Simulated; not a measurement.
**GeP5: from a guess to a relaxed structure**

Where does this trial cell of GeP5 go when cell and atoms are let free?

Method: DFT PBE, scalar-relativistic, plane waves, PAW.

2 further runs of the same task are left out: 1 that didn't finish, 1 set aside as unsound or not needed.

## 1. The starting structure

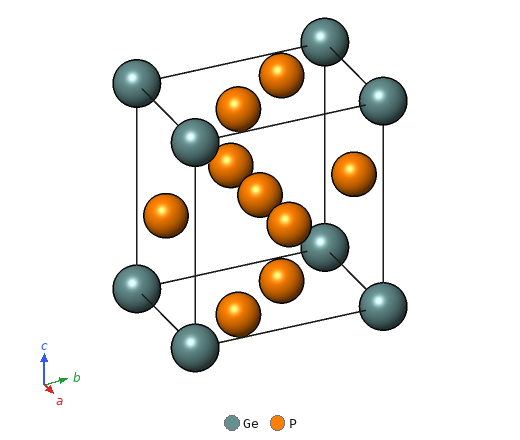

Start, viewed slightly off an axis; germanium teal, phosphorus orange. Atoms on the faces are drawn again on the opposite ones.

As a file:

```cif
data_structure
_symmetry_space_group_name_H-M 'P 1'
_symmetry_Int_Tables_number 1
_cell_length_a 5.5981
_cell_length_b 5.5981
_cell_length_c 4.5934
_cell_angle_alpha 90.000
_cell_angle_beta 90.000
_cell_angle_gamma 120.000
_cell_volume 124.66
loop_
_atom_site_label
_atom_site_type_symbol
_atom_site_fract_x
_atom_site_fract_y
_atom_site_fract_z
_atom_site_occupancy
Ge1 Ge 0.00000 0.00000 0.00000 1
P1 P 0.33333 0.66667 0.00000 1
P2 P 0.66667 0.33333 0.00000 1
P3 P 0.50000 0.00000 0.50000 1
P4 P 0.50000 0.50000 0.50000 1
P5 P 0.00000 0.50000 0.50000 1
```

Recipe of the guess: species swapped into a database cell of CaPt5 (P6/mmm, No. 191), with Ge on the Ca sites and P on the Pt sites. The dimensions are guesses.

## 2. The guess as it stands, on a coarse mesh

File input.yaml:

```yaml
crystal:
  lattice:
    - [5.59809709, 0.0, 0.0]
    - [-2.79904854, 4.84809429, 0.0]
    - [0.0, 0.0, 4.59335419]
  atoms:
    - { symbol: Ge, position: [0.0, 0.0, 0.0] }
    - { symbol: P, position: [0.33333333, 0.66666667, 0.0] }
    - { symbol: P, position: [0.66666667, 0.33333333, 0.0] }
    - { symbol: P, position: [0.5, 0.0, 0.5] }
    - { symbol: P, position: [0.5, 0.5, 0.5] }
    - { symbol: P, position: [0.0, 0.5, 0.5] }
basis:
  ecutwfc: 420
kpoints:
  mp_grid: { grid: [6, 6, 4] }
hamiltonian:
  xc: pbe
scf:
  occupations: { method: gaussian, width: 0.1 }
  lower_state_search: "off"
output:
  forces: true
  stress: true
  eigenvalues: true
```

Started as:

```bash
> dft run input.yaml --threads 1 --pin off --max-ram 2560MiB --backend cpu --events-out ev --progress --plain --runs-dir out
```

The program printed, cut to the lines that bear on the results:

```text
Warning: RAYON_NUM_THREADS=1 ignored (pool sized by the plan → 1); use --threads N
[...]
Pseudopotentials: kind: paw
Pseudopotential: Ge, paw, valence charge 14, recommended cutoff 420 eV (normal), Ge.paw
Pseudopotential: P, paw, valence charge 5, recommended cutoff 420 eV (normal), P.paw
Functional definition: PBE
[...]
Crystal: 6 atoms, lattice volume = 124.664 Å³
Basis set: ecut = 420 eV, 2427 PW (Γ), exchange–correlation on 80×80×64 points (8 copies of the dense FFT grid, shifted against one another)
Bands: 26, of which v1, the nominal top of the filled ones, is band 20 counted from 1 (19 counted from 0)
Symmetry: 24 space group operations
Space group: P6/mmm (ITA 191), of the structure as read, at distance tolerance 5.0e-5 Å
[...]
Free energy (F): -8067.891112 eV
[...]
E sigma→0 (E₀):  -8067.873630 eV
Entropy (-TS):   -0.034965 eV (-5.827 meV/atom)
Fermi energy:    7.098399 eV
[...]
--- Forces (eV/Å), atoms counted from 1 ---
  atom   1  Ge    -0.00000000     0.00000000     0.00000000
  atom   2  P     -0.00000000    -0.00000000    -0.00000000
  atom   3  P      0.00000000     0.00000000     0.00000000
  atom   4  P     -0.00000000    -0.00000000     0.00000000
  atom   5  P      0.00000000     0.00000000     0.00000000
  atom   6  P     -0.00000000     0.00000000     0.00000000
[...]
--- Stress (GPa, compression-positive) ---
      -11.574431       0.000000       0.000000
        0.000000     -11.574431       0.000000
        0.000000       0.000000     -11.804845
  P = ⅓ Tr σ = -11.6512 GPa (-116.512 kbar)
--- Band table (eV; the first three rows and the last of 21) ---
[... band rows left out ...]
[...]
```

It took 7.5 s on 1 thread of Intel Xeon at 2.50GHz (Skylake/Cascade Lake), shared host; peak memory 0.4 GiB.

From the probe: pressure -11.7 GPa, largest force 0.00 eV/Å, gap on this mesh none (metal). A cheap, loose relaxation comes first.

[end of part 1 of 4]
